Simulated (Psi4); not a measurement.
# PBE0/6-31G(d) (spherical functions) run of C3H6O (oxetane)

What is the vertical ionisation energy of C3H6O (oxetane) at PBE0/6-31G* (spherical functions)? 

Program for the calculation: Psi4 1.11.

**Measured values to compare with.**

From NIST CCCBDB, for the gas: dipole moment 1.94 D.

How close the calculation comes is told below.

### 1 The structure to begin with

C3H6O has 10 atoms, charge 0, and is taken as a singlet. SMILES: `C1COC1`. The coordinates come from a PBE0-D4/def2-TZVP relaxation.

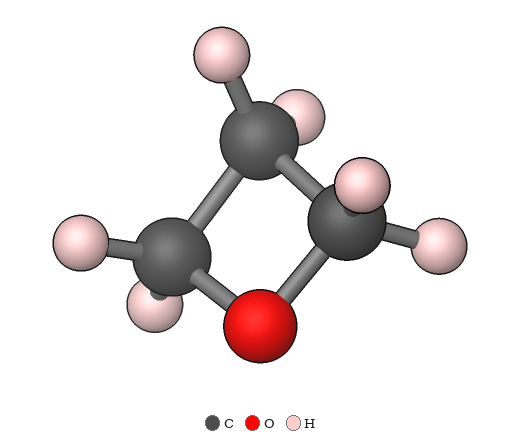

The structure, seen from a chosen angle (carbon dark grey, oxygen red, hydrogen pink).

### 2 Energy and gradient at PBE0/6-31G(d) (spherical functions)

The input, c3h6o.json:

```json
{
 "schema_name": "qcschema_input",
 "schema_version": 1,
 "molecule": {
  "schema_name": "qcschema_molecule",
  "schema_version": 2,
  "symbols": ["C", "C", "O", "C", "H", "H", "H", "H", "H", "H"],
  "geometry": [-1.13219161, 0.9784057, -0.14208851, -0.79251334, -1.88422702, 0.11578352, 1.90537306, -1.64778449, 0.20754862, 1.75750199, 1.05025309, 0.0034393, -1.93732833, 1.6097254, -1.92774741, -2.12000815, 1.89634017, 1.41247579, -1.54793136, -2.72371896, 1.84966393, -1.40931995, -3.01522811, -1.50297478, 2.54778545, 1.98956036, 1.66921398, 2.72865114, 1.74667386, -1.68531445],
  "molecular_charge": 0,
  "molecular_multiplicity": 1,
  "fix_symmetry": "c1"
 },
 "driver": "gradient",
 "model": {
  "method": "pbe0",
  "basis": "6-31G*"
 },
 "keywords": {
  "puream": true,
  "e_convergence": 1e-09,
  "d_convergence": 1e-08,
  "scf_type": "pk",
  "dft_radial_points": 99,
  "dft_spherical_points": 590,
  "scf_properties": ["QUADRUPOLE", "WIBERG_LOWDIN_INDICES", "LOWDIN_CHARGES"]
 }
}
```

Started as:

```console
$ psi4 --qcschema c3h6o.json -n 1 --memory 2200MB
```

stdout:

```text
[...]
  Running in c1 symmetry.
[...]
  Nuclear repulsion =  128.774432090126879
[...]
  Multiplicity = 1
[...]
  Nalpha       = 16
  Nbeta        = 16
[...]
    Number of basis functions: 68
[...]
   @RKS iter   1:  -192.70740956913551   -2.06776e-01   8.41967e-03 ADIIS/DIIS
[...]
   @RKS iter  10:  -192.87823742135291   -1.64846e-12   2.68422e-09 DIIS
[...]
    Orbital Energies [Eh]
    ---------------------
    Doubly Occupied:
       1A    -19.205341     2A    -10.268569     3A    -10.268565
       4A    -10.228402     5A     -1.067087     6A     -0.765753
       7A     -0.709499     8A     -0.574624     9A     -0.514408
      10A     -0.500798    11A     -0.452500    12A     -0.412179
      13A     -0.384614    14A     -0.339768    15A     -0.314198
      16A     -0.251600
[...]
  @RKS Final Energy:  -192.87823742135291
   => Energetics <=
    Nuclear Repulsion Energy =            128.7744320901268793
    One-Electron Energy =                -516.1946541185127444
    Two-Electron Energy =                 214.9841749104962787
    DFT Exchange-Correlation Energy =     -20.4421903034633310
    Empirical Dispersion Energy =           0.0000000000000000
    VV10 Nonlocal Energy =                  0.0000000000000000
    Total Energy =                       -192.8782374213529067
[...]
 Multipole Moments:
 ------------------------------------------------------------------------------------
     Multipole            Electronic (a.u.)      Nuclear  (a.u.)        Total (a.u.)
 ------------------------------------------------------------------------------------
 L = 1.  Multiply by 2.5417464519 to convert [e a0] to [Debye]
 Dipole X            :          1.6430810           -2.2287680           -0.5856870
 Dipole Y            :         -1.4211353            1.9276437            0.5065084
 Dipole Z            :          0.1737815           -0.2378433           -0.0640618
 Magnitude           :                                                    0.7769710
 L = 2.  Multiply by 1.3450342976 to convert [e a0^2] to [Debye ang]
 Quadrupole XX       :        -99.6193037           80.8739172          -18.7453865
 Quadrupole XY       :         -1.8808665            3.5225912            1.6417247
[...]
  -Total Gradient:
     Atom            X                  Y                   Z
    ------   -----------------  -----------------  -----------------
       1        0.000545561235    -0.000479863778     0.000023260942
       2       -0.002804340775    -0.000966845448    -0.000054556433
       3       -0.000994995892     0.000860024361    -0.000090100060
       4        0.000572061283     0.002910011965    -0.000194277309
       5        0.001111918066    -0.000887171111     0.002022975605
       6        0.001330116549    -0.001220516814    -0.001721232414
       7        0.001028881650     0.000846591268    -0.001454244167
       8        0.000888208942     0.001114939234     0.001387334908
       9       -0.000753605518    -0.001201910594    -0.001380300769
      10       -0.000927006823    -0.000972394824     0.001463257125
[...]
```

Run time: 14 s. Hardware: 1 thread of Intel Xeon 6975P-C (Granite Rapids), shared host; peak memory 1.3 GiB.

### 3 The doublet cation

The input, job.dat:

```
memory 2200 MB

molecule {
  1 2
  C     -0.599130     0.517750    -0.075190
  C     -0.419380    -0.997090     0.061270
  O      1.008280    -0.871970     0.109830
  C      0.930030     0.555770     0.001820
  H     -1.025190     0.851830    -1.020120
  H     -1.121860     1.003500     0.747450
  H     -0.819130    -1.441330     0.978800
  H     -0.745780    -1.595590    -0.795340
  H      1.348230     1.052830     0.883310
  H      1.443940     0.924300    -0.891830
  units angstrom
  symmetry c1
  no_reorient
  no_com
}

set globals {
  basis                6-31G*
  reference            uks
  puream               true
  e_convergence        1e-09
  d_convergence        1e-08
  scf_type             pk
  dft_radial_points    99
  dft_spherical_points 590
  maxiter              100
}

result, w = gradient('pbe0', return_wfn=True)
print_variables()
```

Started as:

```console
$ psi4 job.dat job.out -n 1
```

job.out:

```text
[...]
  Running in c1 symmetry.
[...]
  Nuclear repulsion =  128.774432063293631
[...]
  Multiplicity = 2
[...]
  Nalpha       = 16
  Nbeta        = 15
[...]
    Number of basis functions: 68
[...]
   @UKS iter   1:  -192.44604884675041    5.45846e-02   6.09333e-03 ADIIS/DIIS
[...]
   @UKS iter  14:  -192.53389046523367   -1.15108e-11   9.81701e-09 DIIS
[...]
   @S^2 Observed:                7.545699031E-01
[...]
    Orbital Energies [Eh]
    ---------------------
    Alpha Occupied:
       1A    -19.607575     2A    -10.536760     3A    -10.536756
       4A    -10.459553     5A     -1.422976     6A     -1.032683
       7A     -0.994104     8A     -0.831070     9A     -0.813474
      10A     -0.784680    11A     -0.759717    12A     -0.681131
      13A     -0.662426    14A     -0.609633    15A     -0.595012
      16A     -0.575997
    Alpha Virtual:
      17A     -0.163958    18A     -0.101096    19A     -0.097559
      20A     -0.094499    21A     -0.044366    22A     -0.021235
      23A     -0.013948    24A     -0.011771    25A      0.054597
[...]
  @UKS Final Energy:  -192.53389046523367
   => Energetics <=
    Nuclear Repulsion Energy =            128.7744320632936308
    One-Electron Energy =                -507.2522415910082145
    Two-Electron Energy =                 206.0927115195015631
    DFT Exchange-Correlation Energy =     -20.1487924570206296
    Empirical Dispersion Energy =           0.0000000000000000
    VV10 Nonlocal Energy =                  0.0000000000000000
    Total Energy =                       -192.5338904652336680
[...]
 Multipole Moments:
 ------------------------------------------------------------------------------------
     Multipole            Electronic (a.u.)      Nuclear  (a.u.)        Total (a.u.)
 ------------------------------------------------------------------------------------
 L = 1.  Multiply by 2.5417464519 to convert [e a0] to [Debye]
 Dipole X            :        -12.3956343           12.5016155            0.1059812
 Dipole Y            :         10.7209764          -10.8123326           -0.0913562
 Dipole Z            :         -1.3187540            1.3385119            0.0197579
 Magnitude           :                                                    0.1413094
[...]
  -Total Gradient:
     Atom            X                  Y                   Z
    ------   -----------------  -----------------  -----------------
       1       -0.006827145816     0.005861644556    -0.001684823967
       2        0.007032727889    -0.028822155577     0.003448333016
       3       -0.002195129704     0.001879969895    -0.000744789670
       4        0.029642060918    -0.002812412351     0.002460254597
       5        0.001125200660    -0.000869891725     0.002773586414
       6        0.001416256268    -0.001315116147    -0.002236710804
       7       -0.004803805954     0.009081389346    -0.004792964568
       8       -0.005138608733     0.009891213874     0.002563079102
       9       -0.009844909785     0.003282319780    -0.004575705628
      10       -0.010410008220     0.003826047112     0.002791971375
[...]
```

Run time: 23 s. Hardware: 1 thread of Intel Xeon 6975P-C (Granite Rapids), shared host; peak memory 1.3 GiB.

### 4 Results

Level: PBE0/6-31G* (spherical functions).

```
                                          quantity          value
                       singlet C3H6O: total energy  -192.87824 Eh
                      singlet C3H6O: dipole moment         1.97 D
                        singlet C3H6O: HOMO energy       -6.85 eV
                        singlet C3H6O: LUMO energy        2.73 eV
                      singlet C3H6O: HOMO–LUMO gap        9.58 eV
           singlet C3H6O: largest force on an atom     0.153 eV/Å
                      doublet cation: total energy  -192.53389 Eh
doublet cation: HOMO energy (highest over α and β)      -15.67 eV
 doublet cation: LUMO energy (lowest over α and β)      -11.87 eV
                              doublet cation: ⟨S²⟩          0.755
          doublet cation: largest force on an atom     1.536 eV/Å
vertical ionisation energy (to the doublet cation)       9.370 eV
```

The vertical ionisation energy comes to 9.37 eV (904 kJ/mol). The negative HOMO energy of the first species, 6.85 eV, lies 2.52 eV below that difference. At PBE0/6-31G*: Experiment gives 1.94 D for the dipole moment (NIST CCCBDB), so the computed value is 0.03 D (1.8 %) too high.
